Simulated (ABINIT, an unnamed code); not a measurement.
# Lattice dynamics of H (I4/mmm) in two programs, part 3 of 5

Aim: the phonon dispersion of H (I4/mmm), checked by a second program.

ABINIT 10.8.3; DFT LDA, scalar-relativistic, plane waves, PseudoDojo norm-conserving pseudopotentials.

So far. Step 4 (Ground state): The cell stands at -0.23 GPa: the relaxation ran with a smoothed cutoff, and the difference is a stress of the finite basis. Step 6 (Linear response at Γ): The acoustic modes at Γ come out as far as 0.3 cm⁻¹ from zero, where they should vanish, a small numerical error; the Born charges miss their sum rule by 1.6e-4 e, which is good. The relaxed cell has a = 2.820, c = 3.855 Å (conventional setting).

## Step 8: Dispersion

anaddb transforms the dynamical matrices to force constants, with the dipole-dipole part treated apart, and back along the path; points of the mesh come back as solved, but for the sum rule and, in polar crystals, the LO-TO term at Γ; the rest is interpolation.

File anaddb.abi:

```
ddb_filepath "all_DDB"
output_file "anaddb.abo"
outdata_prefix "anaddb"
ifcflag 1
ngqpt 4 4 4
nqshft 1
q1shft 0.0 0.0 0.0
asr 1
chneut 1
dipdip 1
dipquad 0
quadquad 0
enunit 0
eivec 0
nph1l 94
qph1l 
    0.0 0.0 5.0d-06 1.0
    0.0 0.0 0.05 1.0
    0.0 0.0 0.1 1.0
    0.0 0.0 0.15 1.0
    0.0 0.0 0.2 1.0
    0.0 0.0 0.25 1.0
    0.0 0.0 0.3 1.0
    0.0 0.0 0.35 1.0
    0.0 0.0 0.4 1.0
    0.0 0.0 0.45 1.0
    0.0 0.0 0.5 1.0
    0.025 0.025 0.475 1.0
    0.05 0.05 0.45 1.0
    0.075 0.075 0.425 1.0
    0.1 0.1 0.4 1.0
    0.125 0.125 0.375 1.0
    0.15 0.15 0.35 1.0
    0.175 0.175 0.325 1.0
    0.2 0.2 0.3 1.0
    0.225 0.225 0.275 1.0
    0.25 0.25 0.25 1.0
    0.225 0.275 0.225 1.0
    0.2 0.3 0.2 1.0
    0.175 0.325 0.175 1.0
    0.15 0.35 0.15 1.0
    0.125 0.375 0.125 1.0
    0.1 0.4 0.1 1.0
    0.075 0.425 0.075 1.0
    0.05 0.45 0.05 1.0
    0.025 0.475 0.025 1.0
    0.0 0.5 0.0 1.0
    0.0 0.45 0.0 1.0
    0.0 0.4 0.0 1.0
    0.0 0.35 0.0 1.0
    0.0 0.3 0.0 1.0
    0.0 0.25 0.0 1.0
    0.0 0.2 0.0 1.0
    0.0 0.15 0.0 1.0
    0.0 0.1 0.0 1.0
    0.0 0.05 0.0 1.0
    5.0d-06 5.0d-06 -5.0d-06 1.0
    0.05 0.05 -0.05 1.0
    0.1 0.1 -0.1 1.0
    0.15 0.15 -0.15 1.0
    0.2 0.2 -0.2 1.0
    0.25 0.25 -0.25 1.0
    0.3 0.3 -0.3 1.0
    0.35 0.35 -0.35 1.0
    0.4 0.4 -0.4 1.0
    0.45 0.45 -0.45 1.0
    0.5 0.5 -0.5 1.0
    0.4883743 0.5116257 -0.4883743 1.0
    0.47674861 0.52325139 -0.47674861 1.0
    0.46512291 0.53487709 -0.46512291 1.0
    0.45349721 0.54650279 -0.45349721 1.0
    0.44187152 0.55812848 -0.44187152 1.0
    0.43024582 0.56975418 -0.43024582 1.0
    0.41862012 0.58137988 -0.41862012 1.0
    0.40699443 0.59300557 -0.40699443 1.0
    0.39536873 0.60463127 -0.39536873 1.0
    0.38374303 0.61625697 -0.38374303 1.0
    -0.38374303 0.38374303 0.38374303 1.0
    -0.34536873 0.34536873 0.34536873 1.0
    -0.30699443 0.30699443 0.30699443 1.0
    -0.26862012 0.26862012 0.26862012 1.0
    -0.23024582 0.23024582 0.23024582 1.0
    -0.19187152 0.19187152 0.19187152 1.0
    -0.15349721 0.15349721 0.15349721 1.0
    -0.11512291 0.11512291 0.11512291 1.0
    -0.07674861 0.07674861 0.07674861 1.0
    -0.0383743 0.0383743 0.0383743 1.0
    -3.84e-06 3.84e-06 3.84e-06 1.0
    0.0 0.0 0.5 1.0
    -0.02674861 0.02674861 0.5 1.0
    -0.05349721 0.05349721 0.5 1.0
    -0.08024582 0.08024582 0.5 1.0
    -0.10699443 0.10699443 0.5 1.0
    -0.13374303 0.13374303 0.5 1.0
    -0.16049164 0.16049164 0.5 1.0
    -0.18724024 0.18724024 0.5 1.0
    -0.21398885 0.21398885 0.5 1.0
    -0.24073746 0.24073746 0.5 1.0
    -0.26748606 0.26748606 0.5 1.0
    0.5 0.5 -0.26748606 1.0
    0.5 0.5 -0.29073746 1.0
    0.5 0.5 -0.31398885 1.0
    0.5 0.5 -0.33724024 1.0
    0.5 0.5 -0.36049164 1.0
    0.5 0.5 -0.38374303 1.0
    0.5 0.5 -0.40699443 1.0
    0.5 0.5 -0.43024582 1.0
    0.5 0.5 -0.45349721 1.0
    0.5 0.5 -0.47674861 1.0
    0.5 0.5 -0.5 1.0
```

File mrgddb.in:

```
all_DDB
merged
13
dfpt_gammao_DS2_DDB
dfpt_qo_DS1_DDB
dfpt_qo_DS2_DDB
dfpt_qo_DS3_DDB
dfpt_qo_DS4_DDB
dfpt_qo_DS5_DDB
dfpt_qo_DS6_DDB
dfpt_qo_DS7_DDB
dfpt_qo_DS8_DDB
dfpt_qo_DS9_DDB
dfpt_qo_DS10_DDB
dfpt_qo_DS11_DDB
dfpt_qo_DS12_DDB
```

Command:

```sh
> mrgddb < mrgddb.in > mrgddb.log
> OMP_NUM_THREADS=1 anaddb anaddb.abi > anaddb.log
```

anaddb.abo, the main output file:

```text
[banners, grids, parts of the stress and lines that vanish by symmetry left out]
-outvars_anaddb: echo values of input variables ----------------------

 Flags :
[...]
Dielectric Tensor and Effective Charges
[...]
Effective charge tensors after
[...]
Phonon wavevector (reduced coordinates) :  0.00000  0.00000  0.00001
 Phonon energies in Hartree :
[...]
Phonon frequencies in cm-1    :
-  4.132955E-03  4.439915E-03  5.258644E-03  2.169671E+02  2.169671E+02
-  4.075366E+03
[...]
Phonon wavevector (reduced coordinates) :  0.00000  0.00000  0.05000
 Phonon energies in Hartree :
[...]
Phonon frequencies in cm-1    :
-  4.076320E+01  4.381752E+01  5.203837E+01  2.132516E+02  2.209249E+02
-  4.075958E+03
[...]
Phonon wavevector (reduced coordinates) :  0.00000  0.00000  0.10000
 Phonon energies in Hartree :
[...]
Phonon frequencies in cm-1    :
-  8.094822E+01  8.514802E+01  1.030168E+02  2.015798E+02  2.313092E+02
-  4.077691E+03
[...]
Phonon wavevector (reduced coordinates) :  0.00000  0.00000  0.15000
 Phonon energies in Hartree :
[...]
Phonon frequencies in cm-1    :
-  1.190663E+02  1.196627E+02  1.517035E+02  1.825215E+02  2.449170E+02
-  4.080437E+03
[...]
Phonon wavevector (reduced coordinates) :  0.00000  0.00000  0.20000
 Phonon energies in Hartree :
[...]
Phonon frequencies in cm-1    :
-  1.165587E+02  1.556120E+02  1.784603E+02  1.966608E+02  2.590768E+02
-  4.083953E+03
[...]
Phonon wavevector (reduced coordinates) :  0.00000  0.00000  0.25000
 Phonon energies in Hartree :
[...]
Phonon frequencies in cm-1    :
-  3.495187E+01  1.873075E+02  2.015519E+02  2.363946E+02  2.727179E+02
-  4.087891E+03
  Phonon wavevector (reduced coordinates) :  0.00000  0.00000  0.30000
 Phonon energies in Hartree :
[...]
Phonon frequencies in cm-1    :
- -1.138614E+02  2.134556E+02  2.251400E+02  2.696207E+02  2.858971E+02
-  4.091830E+03
  Phonon wavevector (reduced coordinates) :  0.00000  0.00000  0.35000
 Phonon energies in Hartree :
[...]
Phonon frequencies in cm-1    :
- -1.596064E+02  2.333211E+02  2.444344E+02  2.955087E+02  2.985900E+02
-  4.095350E+03
  Phonon wavevector (reduced coordinates) :  0.00000  0.00000  0.40000
 Phonon energies in Hartree :
[...]
Phonon frequencies in cm-1    :
- -1.862675E+02  2.468682E+02  2.585620E+02  3.098151E+02  3.137708E+02
-  4.098100E+03
  Phonon wavevector (reduced coordinates) :  0.00000  0.00000  0.45000
 Phonon energies in Hartree :
[...]
Phonon frequencies in cm-1    :
- -2.003165E+02  2.545867E+02  2.671723E+02  3.177481E+02  3.245387E+02
-  4.099838E+03
  Phonon wavevector (reduced coordinates) :  0.00000  0.00000  0.50000
 Phonon energies in Hartree :
[...]
Phonon frequencies in cm-1    :
- -2.046746E+02  2.570725E+02  2.700659E+02  3.206319E+02  3.280846E+02
-  4.100431E+03
  Phonon wavevector (reduced coordinates) :  0.02500  0.02500  0.47500
 Phonon energies in Hartree :
[...]
Phonon frequencies in cm-1    :
- -2.020251E+02  2.571627E+02  2.697850E+02  3.196817E+02  3.275249E+02
-  4.100401E+03
  Phonon wavevector (reduced coordinates) :  0.05000  0.05000  0.45000
 Phonon energies in Hartree :
[...]
Phonon frequencies in cm-1    :
- -1.940324E+02  2.574054E+02  2.689626E+02  3.168090E+02  3.258671E+02
-  4.100314E+03
  Phonon wavevector (reduced coordinates) :  0.07500  0.07500  0.42500
 Phonon energies in Hartree :
[...]
Phonon frequencies in cm-1    :
- -1.805046E+02  2.576983E+02  2.676604E+02  3.119819E+02  3.231761E+02
-  4.100185E+03
[...]
-  4.748795E+01  4.748795E+01  5.694007E+01  2.159533E+02  2.159533E+02
-  4.076845E+03
[...]
Phonon wavevector (reduced coordinates) :  0.10000  0.10000 -0.10000
 Phonon energies in Hartree :
[...]
Phonon frequencies in cm-1    :
-  9.205017E+01  9.205017E+01  1.121322E+02  2.099069E+02  2.099069E+02
-  4.081161E+03
[...]
Phonon wavevector (reduced coordinates) :  0.15000  0.15000 -0.15000
 Phonon energies in Hartree :
[...]
Phonon frequencies in cm-1    :
-  1.311525E+02  1.311525E+02  1.639487E+02  1.925908E+02  1.925908E+02
-  4.087914E+03
  Phonon wavevector (reduced coordinates) :  0.20000  0.20000 -0.20000
 Phonon energies in Hartree :
[...]
Phonon frequencies in cm-1    :
-  1.502859E+02  1.502859E+02  1.712855E+02  1.712855E+02  2.109186E+02
-  4.096376E+03
  Phonon wavevector (reduced coordinates) :  0.25000  0.25000 -0.25000
 Phonon energies in Hartree :
[...]
Phonon frequencies in cm-1    :
-  8.973973E+01  8.973973E+01  1.958715E+02  1.958715E+02  2.517196E+02
-  4.105569E+03
  Phonon wavevector (reduced coordinates) :  0.30000  0.30000 -0.30000
 Phonon energies in Hartree :
[...]
Phonon frequencies in cm-1    :
- -8.724820E+01 -8.724820E+01  2.199138E+02  2.199138E+02  2.852513E+02
-  4.114476E+03
  Phonon wavevector (reduced coordinates) :  0.35000  0.35000 -0.35000
 Phonon energies in Hartree :
[...]
Phonon frequencies in cm-1    :
[...]
Phonon wavevector (reduced coordinates) :  0.50000  0.50000 -0.47675
 Phonon energies in Hartree :
[...]
Phonon frequencies in cm-1    :
- -1.893971E+02 -1.873750E+02  2.699402E+02  2.704636E+02  3.413912E+02
-  4.133101E+03
  Phonon wavevector (reduced coordinates) :  0.50000  0.50000 -0.50000
 Phonon energies in Hartree :
[...]
Phonon frequencies in cm-1    :
- -1.893851E+02 -1.893851E+02  2.701183E+02  2.701183E+02  3.417917E+02
-  4.133298E+03
-
```

Read from the output:

| Property | Result |
| --- | --- |
| lowest frequency on the path | -204.7 cm⁻¹ |

Anaddb, dipole-dipole term. The phonon branches at the labelled points (cm⁻¹):

```tsv
point	branch 1	branch 2	branch 3	branch 4	branch 5	branch 6
Γ	0	0	0	217	217	4075
X	-205	257	270	321	328	4100
P	181	181	258	290	290	4100
N	82	192	193	282	333	4100
Γ	0	0	0	217	217	4075
M	-189	-189	270	270	342	4133
S	-153	-126	252	290	322	4124
jump to S0	-153	-126	252	290	322	4124
Γ	0	0	0	217	217	4075
jump to X	-205	257	270	321	328	4100
R	-196	156	257	295	311	4118
jump to G	-196	156	257	295	311	4118
M	-189	-189	270	270	342	4133
```

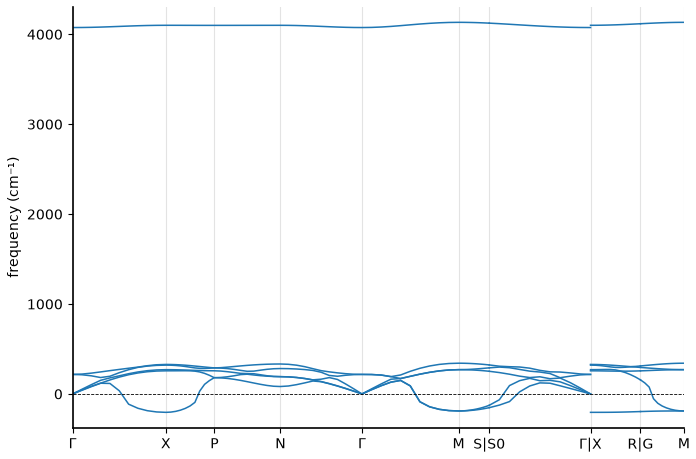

Phonon branches along the path.

The path dips to 205i cm⁻¹.

## Step 9: Density of states

Sums over the zone need many more wavevectors than were solved, so the interpolation is sampled on a dense mesh.

File anaddb.abi:

```
ddb_filepath "all_DDB"
output_file "anaddb.abo"
outdata_prefix "anaddb"
ifcflag 1
ngqpt 4 4 4
nqshft 1
q1shft 0.0 0.0 0.0
asr 1
chneut 1
dipdip 1
dipquad 0
quadquad 0
prtdos 2
ng2qpt 20 20 23
dosdeltae 4.5563e-06
ntemper 11
temperinc 100.0
tempermin 0.0
```

Command:

```sh
> OMP_NUM_THREADS=1 anaddb anaddb.abi > anaddb.log
```

anaddb.abo, the main output file:

```text
[banners, grids, parts of the stress and lines that vanish by symmetry left out]
-outvars_anaddb: echo values of input variables ----------------------

 Flags :
     ifcflag         1
 Miscellaneous information :
         asr         1
 Interatomic Force Constants Inputs :
      dipdip         1
     dipquad         0
    quadquad         0
      ifcana         0
      ifcout         0
 Description of grid 1 :
        brav         1
       ngqpt         4         4         4
      nqshft         1
      q1shft
                     0.00000000E+00  0.00000000E+00  0.00000000E+00
 Phonon DOS information :
   dosdeltae  4.55630000E-06
    dossmear  4.55633525E-06
 Description of grid 2 (Fourier interp. or BZ sampling):
      ng2qpt        20        20        23
      ngrids         4
      q2shft         0.00000000E+00  0.00000000E+00  0.00000000E+00

================================================================================

 read the DDB information and perform some checks

  ==== Info on the Cryst% object ====
 Real(R)+Recip(G) space primitive vectors, cartesian coordinates (Bohr,Bohr^-1):
 R(1)= -2.6643478  2.6643478  3.6427163  G(1)=  0.0000000  0.1876632  0.1372602
 R(2)=  2.6643478 -2.6643478  3.6427163  G(2)=  0.1876632  0.0000000  0.1372602
 R(3)=  2.6643478  2.6643478 -3.6427163  G(3)=  0.1876632  0.1876632  0.0000000
 Unit cell volume ucvol=  1.0343492E+02 bohr^3
 Angles (23,13,12)=  1.18888378E+02  1.18888378E+02  9.19364162E+01 degrees
 Time-reversal symmetry is present
 Reduced atomic positions [iatom, xred, symbol]:
    1)    0.9001183  0.9001183 -0.0000000   H
    2)    0.0998817  0.0998817 -0.0000000   H

 DDB file with 13 blocks has been read.

================================================================================

 Dielectric Tensor and Effective Charges

 anaddb : Zero the imaginary part of the Dynamical Matrix at Gamma,
   and impose the ASR on the effective charges

 The violation of the charge neutrality conditions
 by the effective charges is as follows :
    atom        electric field
 displacement     direction
       1               1        0.000159        0.000000
       1               2       -0.000000        0.000000
       1               3        0.000000        0.000000
       2               1       -0.000000        0.000000
       2               2        0.000159        0.000000
       2               3        0.000000        0.000000
       3               1       -0.000000        0.000000
       3               2        0.000000        0.000000
       3               3        0.000112        0.000000

 Effective charge tensors after
 imposition of the charge neutrality (if requested by user),
 and eventual restriction to some part :
   atom    displacement
         1         1    0.000000E+00    0.000000E+00    0.000000E+00
         1         2    0.000000E+00    0.000000E+00    0.000000E+00
         1         3    0.000000E+00    0.000000E+00    0.000000E+00
         2         1    0.000000E+00    0.000000E+00    0.000000E+00
         2         2    0.000000E+00    0.000000E+00    0.000000E+00
         2         3    0.000000E+00    0.000000E+00    0.000000E+00
 Now, the imaginary part of the dynamical matrix is zeroed

================================================================================

 Calculation of the interatomic forces

       Homogeneous q point set in the B.Z.
 Grid q points  :       64
  1)   0.00000000E+00  0.00000000E+00  0.00000000E+00
  2)   2.50000000E-01  0.00000000E+00  0.00000000E+00
  3)   5.00000000E-01  0.00000000E+00  0.00000000E+00
  4)  -2.50000000E-01  0.00000000E+00  0.00000000E+00
  5)   0.00000000E+00  2.50000000E-01  0.00000000E+00
  6)   2.50000000E-01  2.50000000E-01  0.00000000E+00
  7)   5.00000000E-01  2.50000000E-01  0.00000000E+00
  8)  -2.50000000E-01  2.50000000E-01  0.00000000E+00
  9)   0.00000000E+00  5.00000000E-01  0.00000000E+00
 10)   2.50000000E-01  5.00000000E-01  0.00000000E+00
 11)   5.00000000E-01  5.00000000E-01  0.00000000E+00
 12)  -2.50000000E-01  5.00000000E-01  0.00000000E+00
 13)   0.00000000E+00 -2.50000000E-01  0.00000000E+00
 14)   2.50000000E-01 -2.50000000E-01  0.00000000E+00
[...]
58)   2.50000000E-01  5.00000000E-01 -2.50000000E-01
 59)   5.00000000E-01  5.00000000E-01 -2.50000000E-01
 60)  -2.50000000E-01  5.00000000E-01 -2.50000000E-01
 61)   0.00000000E+00 -2.50000000E-01 -2.50000000E-01
 62)   2.50000000E-01 -2.50000000E-01 -2.50000000E-01
 63)   5.00000000E-01 -2.50000000E-01 -2.50000000E-01
 64)  -2.50000000E-01 -2.50000000E-01 -2.50000000E-01

 The interatomic forces have been obtained

================================================================================

 Calculation of phonon density of states

 Average speed of sound partial sums:     0.3756748135E-02 (at units)
-                                   =           8.2186 [km/s]

 Debye frequency from partial sums:     0.3119416384E-02 (Ha)
-                                 =     0.2052477382E+02 (THz)
-Debye temperature from partial sums:     0.9850337861E+03 (K)

 Average speed of sound:     0.4312693604E-04 (at units)
-                      =           0.0943 [km/s]

 Debye frequency from DOS:     0.3581045789E-04 (Ha)
-                        =     0.2356214940E+00 (THz)
-Debye temperature from DOS:     0.1130804823E+02 (K)

-
```

This step gave:

```
share of modes beyond 3i cm⁻¹ on the dense interpolated mesh : 0.0867
```

The phonon density of states has structure finer than the step of the table below, so its rows give means over 250 cm⁻¹, whole bins alone (the curve runs from -235 to 4144 cm⁻¹). Peaks (cm⁻¹: height): 258.3: 0.0286, 316.3: 0.0227, 4086.3: 0.0184.

Tetrahedra. The phonon density of states by wavenumber; means over each step:

```tsv
wavenumber (cm⁻¹)	phonon density of states (1/cm⁻¹/cell)
0	0.00285
250	0.0160
500	0
750	0
1000	0
1250	0
1500	0
1750	0
2000	0
2250	0
2500	0
2750	0
3000	0
3250	0
3500	0
3750	0
4000	0.00334
```

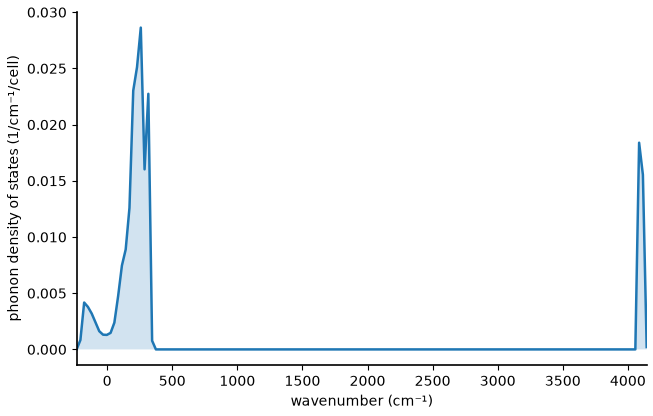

Phonon density of states against wavenumber.

[end of part 3 of 5]

[Host names and launcher messages were left out of these logs when they were recorded.]

[Logs are printed without paths, hosts, clocks, repeated set-up lines and the standing remarks that a program may print on its own settings, such as how far it seeks lower states.]

[Hosts, paths, dates, database ids (printed as entryN), source tags and the programs' standing remarks are cut or masked in the printed files.]
